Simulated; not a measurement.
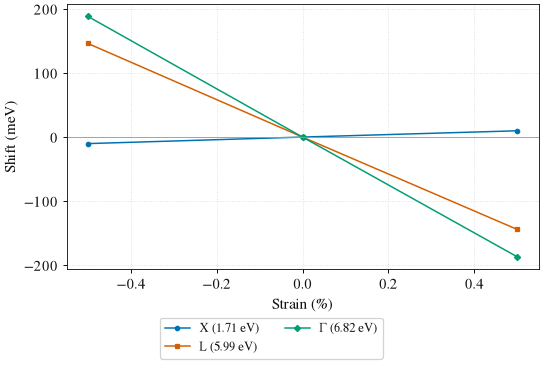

Shifts of the lowest conduction level at the points named, against the centre of the valence top at Γ (unstrained energies in the legend).

System: zincblende SiC, space group F-43m (No. 216), 2 atoms in the primitive cell, in a cell relaxed beforehand; cubic a = 4.356 Å. Here all lengths are changed by ±0.5 %, and the atoms are carried along without relaxing. r2SCAN, built-in PAW set, no spin polarisation, no spin-orbit coupling, 8×8×8 k mesh, 500 eV cutoff.

### How fast does each conduction level move?

For each 1 % of strain: +20 meV at X, −290 meV at L and −375 meV at Γ. Over dlnV = 3 % that gives deformation potentials of +0.7 eV at X, −9.7 eV at L and −12.5 eV at Γ, against the valence top.

The PAW data sets were made with another functional. LDA, GGA and most meta-GGA functionals understate gaps.

Time and hardware: 3 timed runs behind this (inputs of 2 atoms) needed 2.5 to 2.7 s of wall time each, on one thread of Intel Xeon Platinum 8375C (Ice Lake). The hosts were shared, so the times are rough. The program was a development build.
